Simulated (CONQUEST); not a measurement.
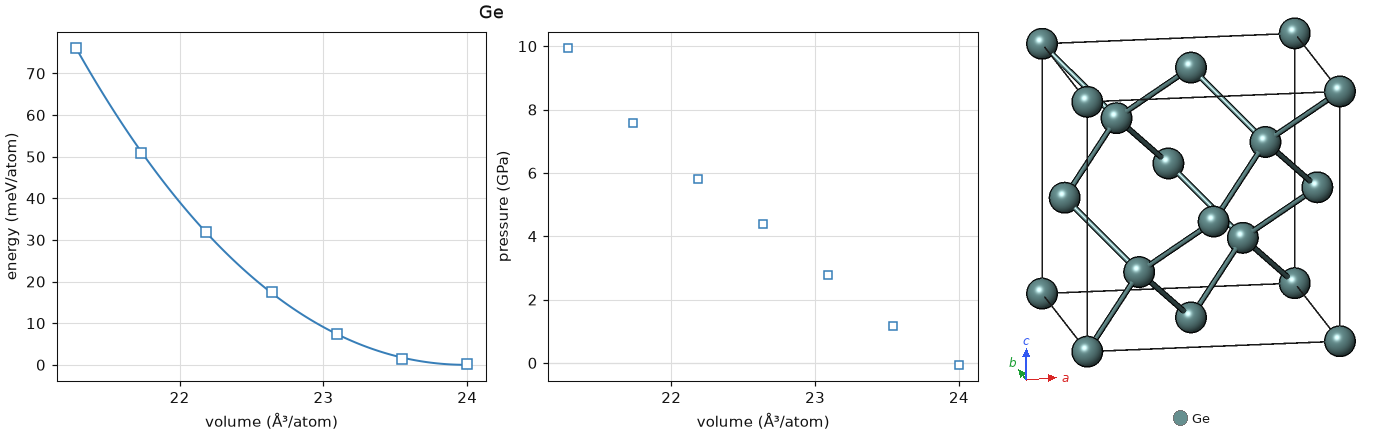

The figure shows the energy and pressure against volume for Ge, space group Fd-3m (No. 227). The conventional cell is drawn beside the plot.

The given structure:
```
Ge
1.0
     4.00068    0.00000    0.00000
     0.00000    4.00068    0.00000
     0.00000    0.00000    5.65782
Ge
4
Direct
  0.00000 0.50000 0.25000
  0.50000 0.00000 0.75000
  0.00000 0.00000 0.50000
  0.50000 0.50000 0.00000
```

How it was computed, with CONQUEST 1.3: DFT in numerical atomic orbitals with pseudopotentials, no spin polarisation; energies at scaled volumes of the given cell, shape and fractions fixed, counted from the fit's minimum, third-order Birch-Murnaghan fit. Level: PBE.

- k mesh: 7×7×5
- occupations: Fermi–Dirac
- smearing width: 0.05 eV
- potentials: PseudoDojo NC PBE
- program settings: basis DZ, grid points 40,40,60

Give the fitted equation-of-state parameters.

A third-order Birch–Murnaghan fit gives V0 = 23.99 Å³/atom, B0 = 67.1 GPa and B′ = 3.4.

What does the pressure do across the range?

It falls from 9.95 GPa at volume 21.28 Å³/atom to −0.06 GPa at 24.00 Å³/atom.

Caveats: the fit and the printed pressures don't fully agree, or the minimum lies near the end of the range; small atomic basis.

The computed values:

```json
{"volume (Å³/atom)": "21.28", "energy (meV/atom)": "76.15", "pressure (GPa)": "9.95"}
{"volume (Å³/atom)": "21.73", "energy (meV/atom)": "50.84", "pressure (GPa)": "7.57"}
{"volume (Å³/atom)": "22.19", "energy (meV/atom)": "31.83", "pressure (GPa)": "5.81"}
{"volume (Å³/atom)": "22.64", "energy (meV/atom)": "17.51", "pressure (GPa)": "4.39"}
{"volume (Å³/atom)": "23.09", "energy (meV/atom)": "7.44", "pressure (GPa)": "2.76"}
{"volume (Å³/atom)": "23.54", "energy (meV/atom)": "1.44", "pressure (GPa)": "1.17"}
{"volume (Å³/atom)": "24.00", "energy (meV/atom)": "0.15", "pressure (GPa)": "-0.06"}
```

Cost: the PBE equation of state behind this took 4.3 min on one thread of Intel Xeon Platinum 8259CL (Skylake/Cascade Lake). The host was shared, so the time is rough.
